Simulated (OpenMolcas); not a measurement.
# Multiconfigurational calculation for V⁴⁺

System: V⁴⁺, among 3 point charges of −1.5 e at 1.91 Å, trigonal planar (D3h), whose field is part of the energies.
Method: state-averaged SS-CASPT2, IPEA shift 0.25, imaginary shift 0.1 hartree, closed shells 3s 3p correlated, active space 1 electron in the shell 3d, basis ANO-RCC-VDZP, DKH2 scalar Hamiltonian, spin-orbit coupling by RASSI with atomic mean-field integrals (OpenMolcas).

## The input
```
&GATEWAY
Coord
1

V 0.0 0.0 0.0
Basis=ANO-RCC-VDZP
Group=NoSym
NoMove
AngMom=0.0 0.0 0.0
AMFI
XField
3 Angstrom 0
1.910000 0.000000 0.000000 -1.500000
-0.955000 1.654109 0.000000 -1.500000
-0.955000 -1.654109 0.000000 -1.500000
&SEWARD
&RASSCF
FileOrb=start.orb
Symmetry=1
Spin=2
nActEl=1 0 0
Inactive=9
Ras2=5
CIRoot=5 5 1
SDav=5
CIMx=300
Iter=120 100
PrWF=0.3
OrbListing=Nothing
MaxOrb=0
>>> COPY $Project.JobIph JOB001
&RASSI
NrOfJobIphs=1 5
1 2 3 4 5
IphNames
JOB001
EJob
SpinOrbit
DIPRint=1.0
SOCoupling=1000.0
Subsets=2
Property=9
'ANGMOM' 1 'ANGMOM' 2 'ANGMOM' 3 'MLTPL  1' 1 'MLTPL  1' 2 'MLTPL  1' 3
'AMFI' 1 'AMFI' 2 'AMFI' 3
SOProperty=3
'ANGMOM' 1 'ANGMOM' 2 'ANGMOM' 3
>>> COPY JOB001 $Project.JobIph
&CASPT2
Multistate=5 1 2 3 4 5
NoMult
Frozen=5
IPEA=0.25
Imaginary=0.1
MaxIter=60
WThr=0.0 0.3 0.05
PrWF=0.5
NoMix
```

The file start.orb holds starting orbitals from an earlier step. A driver script formed the levels outside the program, from RASSI's spin-orbit matrix and the CASPT2 energies (for multi-state variants, the effective Hamiltonian), averaged over the components of each term or state. The log and the time are those of the CASPT2 step.

Run as:
```bash
OMP_NUM_THREADS=1 MOLCAS_MEM=1689 MOLCAS_PROJECT=a pymolcas a.inp > a.log  # once for each step of the input, in one work folder
```

## Output (extracts)
```
--- CASPT2 ---
Orbital specifications:
      -----------------------

      Symmetry species                           1
                                                 a
      Frozen orbitals                            5
      Inactive orbitals                          4
      Active orbitals                            5
      Secondary orbitals                        20
      Deleted orbitals                           0
      Number of basis functions                 34
Type of calculation                        SS-CASPT2
      Fock operator                              state-specific
      IPEA shift                                 0.25
      Real shift                                 0.00
      Imaginary shift                            0.10
      The input orbitals will be transformed to quasi-canonical
Reference energy:        -949.6909881849
      E2 (Non-variational):      -0.1932544824
      Shift correction:          -0.0000667082
      E2 (Variational):          -0.1933211906
      Total energy:            -949.8843093756
      Residual norm:              0.0000002942
      Reference weight:           0.96631
      Contributions to the CASPT2 correlation energy
      Active & Virtual Only:         -0.0000000001
      One Inactive Excited:          -0.0366788572
      Two Inactive Excited:          -0.1565756252
Reference energy:        -949.6863090597
      E2 (Non-variational):      -0.1930855789
      Shift correction:          -0.0000664557
      E2 (Variational):          -0.1931520346
      Total energy:            -949.8794610944
      Residual norm:              0.0000002996
      Reference weight:           0.96638
      Contributions to the CASPT2 correlation energy
      Active & Virtual Only:         -0.0000000001
      One Inactive Excited:          -0.0365353804
      Two Inactive Excited:          -0.1565501984
::    CASPT2 Root  1     Total energy:   -949.88430938
::    CASPT2 Root  2     Total energy:   -949.87946109
::    CASPT2 Root  3     Total energy:   -949.87946115
::    CASPT2 Root  4     Total energy:   -949.84974326
::    CASPT2 Root  5     Total energy:   -949.85022012
```

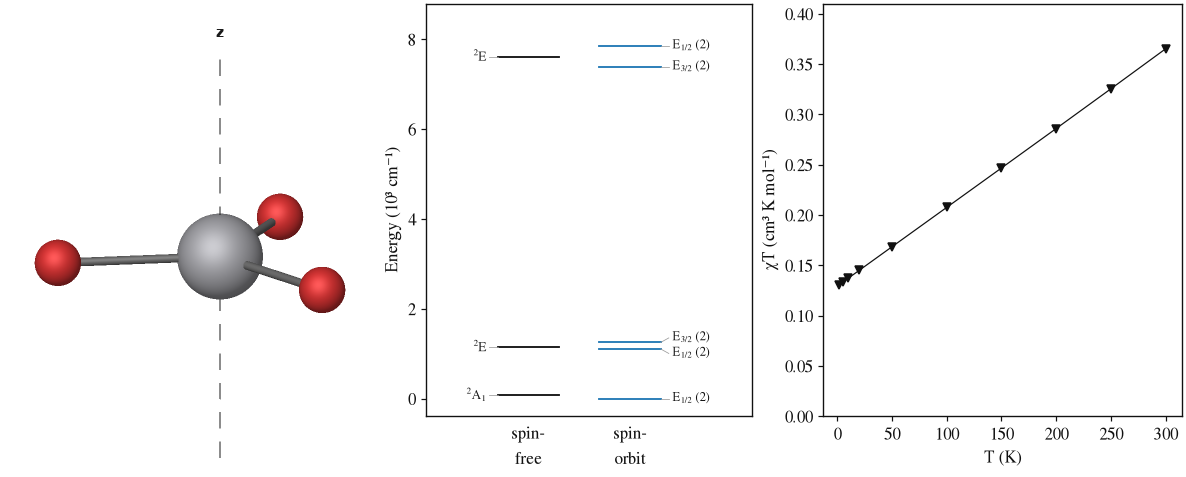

**Figure 1.** V⁴⁺ (3d) among 3 point charges of −1.5 e at 1.91 Å, arranged as: trigonal planar (D3h), with its levels and susceptibility. Labels give the representation in O, Td, D4 or D3 as the site allows (double group for half-integer spin) where it could be assigned and, in brackets, the degeneracy; spin-free states, where drawn, share the zero of the spin-orbit levels. Powder susceptibility by Van Vleck's formula. The ground level is E₁/₂, a Kramers doublet, 100 % from states of spin multiplicity 2. Its principal g values are 0.59, 0.59 and 1.86, easy-axis. The next level lies at 1,110 cm⁻¹ (E₁/₂). The lowest spin-free state is ²A₁, from the free-ion D term; of the same spin there follow at 1,060 cm⁻¹ (²E) and 7,530 cm⁻¹ (²E) above it. χT is 0.131 cm³ K mol⁻¹ at 2 K and 0.365 at 300 K, an effective moment of 1.71 μB.

## Key numbers

```
                                 quantity                                                                 value
                                  outcome                                                             converged
      energy of the lowest spin-free term                                                    −949.88431 hartree
    energy of the lowest spin-orbit level                                                    −949.88468 hartree
                CASPT2 correlation energy                                                       −0.1933 hartree
largest spread among components of a term                                                            104.7 cm⁻¹
                  lowest reference weight                                                                 0.966
                                 hardware  1 thread of Arm Neoverse V2, 24 GiB of memory available, shared host
```

## Remarks

The components of ²E, which symmetry makes degenerate, are split by 105 cm⁻¹ in CASPT2. This is an artefact; the levels of such states rest on averages and are uncertain by about as much. Caveats: point charges lack covalency, field too small at true ligand charges.

Cost: the OpenMolcas run behind this needed 0.46 s of wall time on one thread of Arm Neoverse V2. The machine was shared with other jobs, which can slow a run.
